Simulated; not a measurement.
# Lu_Al in AlN (F-43m), charge +1, part 2 of 2

One charge state (+1) of a substitutional impurity in AlN (F-43m), run in a cell of 54 host atoms with 1 Al taken out and 1 Lu put in.

Plane-wave PAW DFT, r2SCAN; relaxation and single points of a defect supercell at fixed charge in a uniform background.

So far: The starting structure; Geometry, r2SCAN.

### 2. Geometry, r2SCAN (continued)

Level of this step: plane-wave PAW DFT, r2SCAN; relaxation of all atoms of a defect supercell at fixed charge in a uniform background; PAW set soft_1.

The steps of the relaxation:

| step | energy less that of the first step (eV) | largest force component (eV/Å) |
| --- | --- | --- |
| 1 | 0.0000 | 4.7266 |
| 2 | -3.1658 | 1.5139 |
| 3 | -3.7234 | 0.8630 |
| 4 | -3.8685 | 0.3159 |
| 5 | -3.8168 | 0.4129 |
| 6 | -3.8902 | 0.0692 |
| 7 | -3.8915 | 0.0092 |
| 8 | -3.8915 | 0.0068 |

Relaxation step 5 was tried and not accepted.

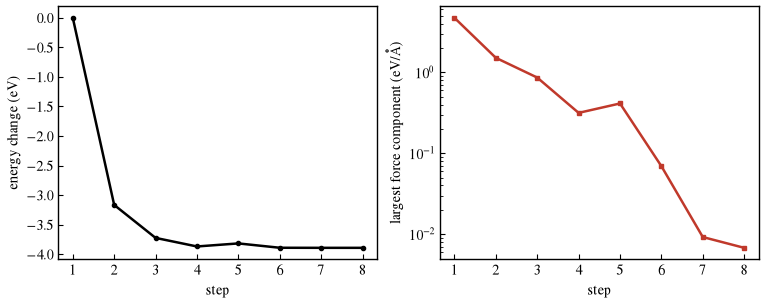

Energy and largest force along the relaxation.

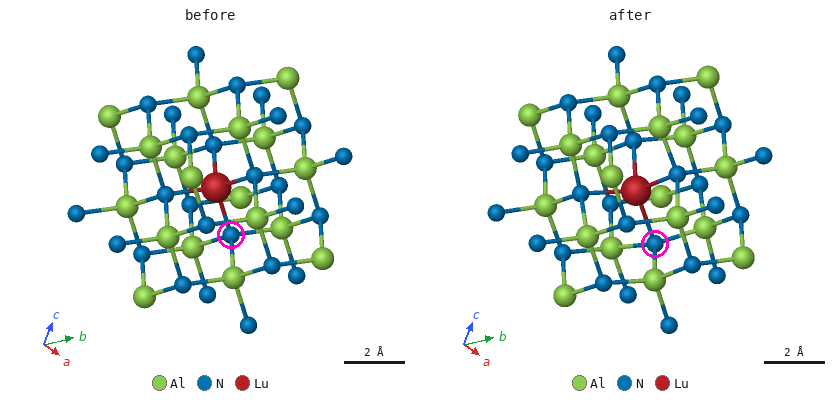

Before and after: the atoms that start within 5 Å of the centre. N34, which moves most, is ringed if it is among them.

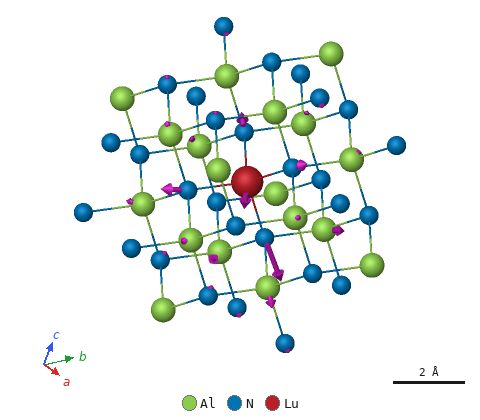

Displacements in the relaxation from the typed sites near the centre, exaggerated, the mean shift taken out; the longest in the cell stands for 0.38 Å.

The atoms that moved most (Å, from the sites as typed, ahead of the random displacement, the mean shift of all atoms taken out):

| atom | dx | dy | dz | length |
| --- | --- | --- | --- | --- |
| N34 | -0.204 | -0.224 | 0.231 | 0.381 |
| N30 | -0.083 | 0.123 | -0.126 | 0.194 |
| Lu35 | -0.119 | -0.074 | 0.045 | 0.147 |
| N18 | 0.085 | -0.069 | -0.092 | 0.143 |
| N36 | 0.069 | 0.074 | 0.072 | 0.124 |
| Al33 | -0.075 | -0.085 | -0.027 | 0.116 |
| Al21 | 0.046 | -0.072 | 0.074 | 0.113 |
| Al51 | -0.069 | 0.030 | 0.081 | 0.111 |

The largest force component ends at 0.0068 eV/Å, within the tolerance of 0.02 eV/Å. The energy fell by 3.89 eV, counted from the randomly displaced start.

Neighbours of Lu35 at the end:

| atom | distance (Å) |
| --- | --- |
| N30 | 2.091 |
| N18 | 2.092 |
| N36 | 2.105 |
| N34 | 2.136 |
| Al33 | 3.067 |
| Al51 | 3.082 |
| Al29 | 3.095 |
| Al47 | 3.109 |
| Al21 | 3.113 |
| Al17 | 3.115 |
| Al53 | 3.143 |
| Al5 | 3.153 |
| Al23 | 3.167 |

### 3. Single point

Defect states can disperse in a cell of this size, so the energy is taken again at a 2×2×2 shifted mesh, on the relaxed structure. This run also reports how far each state near the gap is spread, and the spin density at the nuclei.

The sampling is now a 2×2×2 shifted mesh.

qp1_M1.point/input.yaml reads:

```yaml
crystal:
  checkpoint: "../qp1_M1.relax.run"
  host: checkpoint
total_charge: 1
basis:
  ecutwfc: 500
  xc_grid: 2
hamiltonian:
  xc: r2scan
  pseudopotentials: { kind: paw, paw: { folder: soft_1 } }
kpoints:
  mp_grid: { grid: [2, 2, 2], shift: [0.5, 0.5, 0.5] }
magnetization:
  spin_polarized: true
  initial_magnetization: 1
  spin_locking: { lock_magnetization: hard }
scf:
  occupations: { method: fermi_dirac, width: 0.01 }
  max_iter: 100
output:
  forces: true
  eigenvalues: true
  charged_corrections:
    epsilon: 4.64
    static_epsilon: 8.51
    defect_position: [0.333333, 0.666667, 0.666667]
  eigenstates: { localisation: true }
  populations: true
  efg: {}
checkpoint:
  read: "../qp1_M1.relax.run"
  write: "../qp1_M1.point.run"
  compress: false
  write_wavefunctions: false
  write_every: 100000
```

Started as:

```bash
dft run input.yaml --threads 4 --pin off --max-ram 7536MiB --backend cpu --events-out ev --progress --plain --runs-dir out
```

Numbers of over 12 decimals in the logs are rounded to 6 here.

What it wrote:

```text
[...]
crystal.checkpoint: the structure is that of <dir>, a `relax` run, at its step 8: its result, under r2scan at a charge of 1 e; 54 atoms read, 0 with a starting moment; crystal.structure_sha256 for this input is
Lu: projections on atomic orbitals take those of the free atom [Kr 4d10] 4f14 5s2 5p6 5d1 6s2, of charge +0.00 (hamiltonian.pseudopotentials.projection_atoms); the dataset's partial waves leave at most 4.6e-5 of an orbital's norm unspanned inside its sphere
Lu: output.efg is read without spin–orbit coupling, which moves field gradients at and beside such atoms by some per cent and up to a factor of two; PAW files take it under magnetization.noncollinear and magnetization.spin_orbit
[...]
Crystal: 54 atoms, lattice volume = 563.102 Å³
Basis set: ecut = 500 eV, 14331 PW (Γ), exchange–correlation on 144×144×144 points (8 copies of the dense FFT grid, shifted against one another)
Bands: 173, of which v1, the nominal top of the filled ones, is band 119 counted from 1 (118 counted from 0)
Symmetry: 1 space group operations
[...]
k-points: 4 of 8 (time reversal used)
[...]
Stability of the state it starts from, as read at its close in the collinear treatment: not read, because the mixer in use, unlike msr1, does not test its closes by its own steps (another_mixer); its run was given moments
Starting moments: Σ|m| = 1 μB on 54 of 54 sites; this step starts from the density that it was given
[...]
SCF iter  12: F=-39277.810165 eV  HF=-39277.810165 eV  |F-HF|=2.16e-9  |Δ(HF+E_count)|=   3.27e-9  Δρ=9.56e-7 (↑8.63e-7 ↓9.56e-7)  dr2=1.11e-8  dr2_τ=1.53e-10  dr2_m=1.36e-10  M=1.000 μB ∫|m|=1.133 μB  ethr=9.59e-12  ⟨swp⟩=2.6  Hψ=2445  notcnv=0
SCF 1 converged in 12 iterations: F = -39277.810165 eV  dr2 = 1.11e-8
[...]
this state was not tested for a lower state beside it, because the mixer in use, unlike msr1, does not test its closes by its own steps (another_mixer; see scf.mixing.algorithm and scf.lower_state_search)
SCF converged after 12 iterations
Magnetization: 1.0000 μB (119.0000 up, 118.0000 down)
Absolute magnetization: 1.1356 μB (∫|ρ↑−ρ↓|, with the PAW one-centre terms)
[...]
Per-site moments (μB) at R_I (Å): [(-1.774691105899537e-5, 0.779980), (0.000334483, 0.777586), (1.920964568704753e-6, 0.778117), [... 51 left out ...]
Free energy (F): -39277.810165 eV
[...]
Internal energy: -39277.810164 eV  (E = F + TS)
E sigma→0 (E₀):  -39277.810165 eV
Entropy (-TS):   -0.000001 eV (-0.000 meV/atom)
Fermi energy:    7.423778 (↑ 9.313927, ↓ 7.423778) eV
[...]
--- Forces (eV/Å), atoms counted from 1 ---
  atom   1  Al     0.04278247     0.04637841     0.04478285
  atom   2  N     -0.03881707    -0.04976896    -0.04496943
  [... 2 atoms left out ...]
  atom   5  Al     0.04613438     0.04024576     0.02216618
  [... 7 atoms left out ...]
  atom  13  Al     0.05606595     0.06097239     0.01729377
  [... 4 atoms left out ...]
  atom  18  N     -0.05509387    -0.16921088     0.00159640
  [... 4 atoms left out ...]
  atom  23  Al     0.08357860    -0.00684966     0.07308820
  [... 6 atoms left out ...]
  atom  30  N     -0.20746259    -0.15426768     0.11080645
  atom  31  Al     0.07192441     0.08100141    -0.00489764
  [... 2 atoms left out ...]
  atom  34  N     -0.06028333     0.05327300    -0.14460271
  atom  35  Lu     0.20923851     0.13463824     0.06382428
  atom  36  N     -0.00939041    -0.02023956    -0.04818561
  [... 16 atoms left out ...]
  atom  53  Al    -0.02405208     0.07882169     0.06174830
  [... 1 atom left out ...]
  max |Σ_I F_I| component: 2.07e-2 eV/Å
--- PAW observables at the nuclei: V_zz in 10²¹ V/m², potentials from the cell's mean, atoms counted from 1 ---
  [... 8 lines on atoms farther from the defect left out ...]
  atom   5  Al V_zz =    -0.689481   η = 0.3285   by run symmetry: allowed
            electrostatic potential = -1231.576640 V   contact ρ = 10108.153009 e/Å³   contact ρ_s (e/Å³): all electrons -0.013082, valence -0.013222
  [... 14 lines on atoms farther from the defect left out ...]
  atom  13  Al V_zz =    -0.648815   η = 0.2464   by run symmetry: allowed
[...]
atom  18  N  V_zz =    -1.852882   η = 0.0450   by run symmetry: allowed
[...]
atom  23  Al V_zz =    -0.534748   η = 0.5146   by run symmetry: allowed
[...]
atom  30  N  V_zz =    -1.652816   η = 0.0611   by run symmetry: allowed
[...]
atom  31  Al V_zz =    -0.621266   η = 0.6367   by run symmetry: allowed
[...]
atom  34  N  V_zz =    +5.422997   η = 0.0409   by run symmetry: allowed
[...]
atom  35  Lu V_zz =    +8.911892   η = 0.6063   by run symmetry: allowed
[...]
atom  36  N  V_zz =    -1.627392   η = 0.0890   by run symmetry: allowed
[...]
atom  53  Al V_zz =    -0.552491   η = 0.5517   by run symmetry: allowed
[...]
--- Charged-cell corrections in eV (Makov–Payne, q = +1.000 e, ε = 4.640 of the electrons, 8.510 with the ions) ---
[...]
E_corr1          = +0.542727  (monopole, q²α_M/2εL)
  F Makov-Payne    = n/a  (the rows are of the electrons' constant alone; dft place-levels tells what screens the charge)
[...]
--- Band table (eV; the first three rows and the last of 8) ---
[...]
[... further k-points left out ...]
--- Löwdin populations: 54 sites ---
  site symbol       q [e]    m [muB]
     0     Al      1.8777    -0.0002
     1      N      6.0382     0.0005
  [... 2 atoms left out ...]
     4     Al      1.8771    -0.0011
  [... 7 atoms left out ...]
    12     Al      1.8765    -0.0014
  [... 4 atoms left out ...]
    17      N      5.9316     0.0461
  [... 4 atoms left out ...]
    22     Al      1.8765    -0.0012
  [... 6 atoms left out ...]
    29      N      5.9217     0.0819
    30     Al      1.8766    -0.0014
  [... 2 atoms left out ...]
    33      N      5.7739     0.5140
    34     Lu     24.1765     0.0561
    35      N      5.9365     0.0415
  [... 16 atoms left out ...]
    52     Al      1.8762    -0.0012
  [... 1 atom left out ...]
  spilling = 0.007107 (of n_electrons = 237.000000)
```

Elapsed: 64 s, on 4 threads of Intel Xeon Platinum 8488C (Sapphire Rapids), shared host; peak memory 3.2 GiB.

Under r2SCAN at a 2×2×2 shifted mesh the largest force component on this structure is 0.21 eV/Å, so it isn't at rest in these settings.

States next to the filling edge at the first k-point, on the run's own zero (eigenstates.tsv). The participation number counts the atoms that a state is spread over, of 54; bands count from 0.

| spin | band | energy (eV) | occupation | participation | largest share on | share |
| --- | --- | --- | --- | --- | --- | --- |
| down | 112 | 6.878 | 1.00 | 29.5 | N28 | 0.07 |
| down | 113 | 6.892 | 1.00 | 30.1 | N12 | 0.08 |
| down | 114 | 6.986 | 1.00 | 7.7 | N36 | 0.32 |
| down | 115 | 7.075 | 1.00 | 24.9 | N30 | 0.10 |
| down | 116 | 7.124 | 1.00 | 27.9 | N6 | 0.06 |
| down | 117 | 7.186 | 1.00 | 17.1 | N30 | 0.13 |
| down | 118 | 7.656 | 0.00 | 5.1 | N34 | 0.40 |
| down | 119 | 12.134 | 0.00 | 37.3 | Lu35 | 0.09 |
| down | 120 | 12.269 | 0.00 | 41.9 | Lu35 | 0.08 |
| down | 121 | 12.290 | 0.00 | 43.2 | Lu35 | 0.07 |
| down | 122 | 12.500 | 0.00 | 52.8 | Lu35 | 0.03 |
| up | 113 | 6.856 | 1.00 | 27.7 | N16 | 0.08 |
| up | 114 | 6.884 | 1.00 | 20.9 | N36 | 0.16 |
| up | 115 | 6.953 | 1.00 | 20.7 | N18 | 0.13 |
| up | 116 | 7.014 | 1.00 | 15.5 | N30 | 0.19 |
| up | 117 | 7.125 | 1.00 | 28.4 | N38 | 0.06 |
| up | 118 | 7.137 | 1.00 | 29.4 | N30 | 0.06 |
| up | 119 | 12.118 | 0.00 | 36.6 | Lu35 | 0.10 |
| up | 120 | 12.254 | 0.00 | 41.3 | Lu35 | 0.08 |
| up | 121 | 12.275 | 0.00 | 42.2 | Lu35 | 0.08 |
| up | 122 | 12.472 | 0.00 | 52.6 | Lu35 | 0.03 |
| up | 123 | 12.828 | 0.00 | 34.1 | Lu35 | 0.11 |

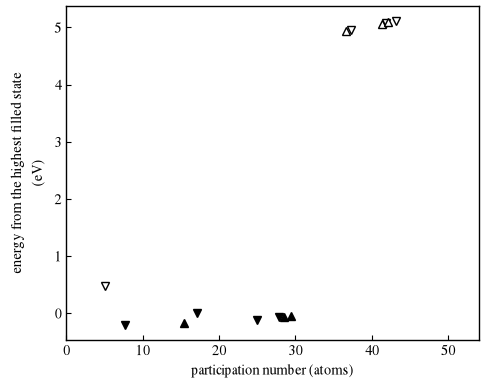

States next to the filling edge at the first k-point: energy against spread. Filled marks are occupied, open marks empty; triangles up and down are the spins.

Under r2SCAN at the first k-point of a 2×2×2 shifted mesh, the highest filled state is spin down, spread over 17 of 54 atoms, and the lowest empty one, 0.47 eV above it, is spin down, spread over 5 of 54 atoms.

Valence electrons by atom (Löwdin), nearest atoms first, with the excess over far atoms of the same element, which can also hold differences between inequivalent host sites (the log counts sites from 0):

| atom | distance from the centre (Å) | electrons | excess |
| --- | --- | --- | --- |
| Lu35 | 0.15 | 24.177 | - |
| N36 | 2.02 | 5.937 | -0.100 |
| N18 | 2.03 | 5.932 | -0.105 |
| N30 | 2.08 | 5.922 | -0.115 |
| N34 | 2.27 | 5.774 | -0.262 |
| Al31 | 3.09 | 1.877 | 0.003 |
| Al13 | 3.11 | 1.876 | 0.003 |
| Al23 | 3.12 | 1.877 | 0.003 |

The largest moments in the atoms' spheres: N34 0.38, N20 0.08, N30 0.06, N50 0.06, N32 0.06, Lu35 0.04 μB.

Contact couplings A = (2/3) μ0 ge μB gN μN ρs / (2S h), for each element's most abundant magnetic isotope:

| atom | isotope | distance from the centre (Å) | contact spin density (e/Å³) | A (MHz) |
| --- | --- | --- | --- | --- |
| N34 | 14N | 2.27 | 0.580 | 27.8 |
| Lu35 | 175Lu | 0.15 | 0.346 | 26.2 |
| Al21 | 27Al | 3.20 | -0.132 | -22.8 |
| Al51 | 27Al | 3.20 | -0.126 | -21.7 |
| Al33 | 27Al | 3.20 | -0.125 | -21.5 |
| Al37 | 27Al | 5.35 | -0.0339 | -5.8 |
| Al19 | 27Al | 5.34 | -0.0330 | -5.7 |
| Al49 | 27Al | 5.34 | -0.0267 | -4.6 |
| Al25 | 27Al | 3.12 | -0.0262 | -4.5 |
| Al29 | 27Al | 3.14 | -0.0231 | -4.0 |

From the caveats of place-levels on the r2SCAN run of this state at a 2×2×2 shifted mesh, each cut to its opening words:

- charge +1 (1 μB): it parts from the run at its places by a charge that spreads by about 2.1 Å along one vector (1.3 Å or more is wide), by its potential at epsilon 4.64, taken [...]
- charge +1 (1 μB): flagged: stability check not made

### 4. Summary of results

- charge: +1
- total moment: 1.00 μB, locked in the input
- energy gained in the first finished relaxation of this state as set up: 3.89 eV, from the randomly displaced start
- largest displacement from the ideal sites: 0.38 Å
- neighbours of Lu35: N 2.09, N 2.09, N 2.10, N 2.14, Al 3.07, Al 3.08, Al 3.10, Al 3.11, Al 3.11, Al 3.11 Å
- move of Lu35 off its site: 0.15 Å
- highest filled state at the first k-point: spin down, spread over 17 of 54 atoms
- lowest empty state at the first k-point: 0.47 eV above it, spin down, spread over 5 of 54 atoms
- largest moment in an atom's sphere: 0.38 μB on N34

In words: At charge +1 the cell relaxes by 3.89 eV from its start (a figure that depends in part on that start) in its first finished relaxation; after the last one (r2SCAN) atoms stand up to 0.38 Å from the ideal sites; at the first k-point the highest filled state is spread over 17 of 54 atoms and the lowest empty one lies 0.47 eV above it. place-levels (r2SCAN) holds charge +1 at 1 μB, and puts (+1/0) at -0.05 eV above the valence top, with a gap of 3.92 eV. The energy fell by 3.892 eV from the randomly displaced start; against the sites as typed, N34 ends farthest off, by 0.38 Å, once the mean shift is taken out. Against a neutral run at the same places, place-levels reads the difference in charge as wide (2.06 Å where it is widest against the cell, wide from 1.31 Å); the carrier so read can be that of either run. Limits: r2SCAN makes the gap too small and tends to spread out bound carriers; spin–orbit coupling, which can matter with heavy atoms, is left out; force components of up to 0.21 eV/Å remain in a run at the final settings.

[Logs are printed without paths, hosts, clocks, repeated set-up lines and the standing remarks that a program may print on its own settings, such as how far it seeks lower states.]

[Hosts, paths, dates, database ids (printed as entryN), source tags and the programs' standing remarks are cut or masked in the printed files.]

[A defect's name tells the site on which it was built; relaxed atoms can leave that site.]

[For some hosts the program warned that the k-mesh of the response run may be too coarse for force constants and the static dielectric constant; such warnings are not shown here.]
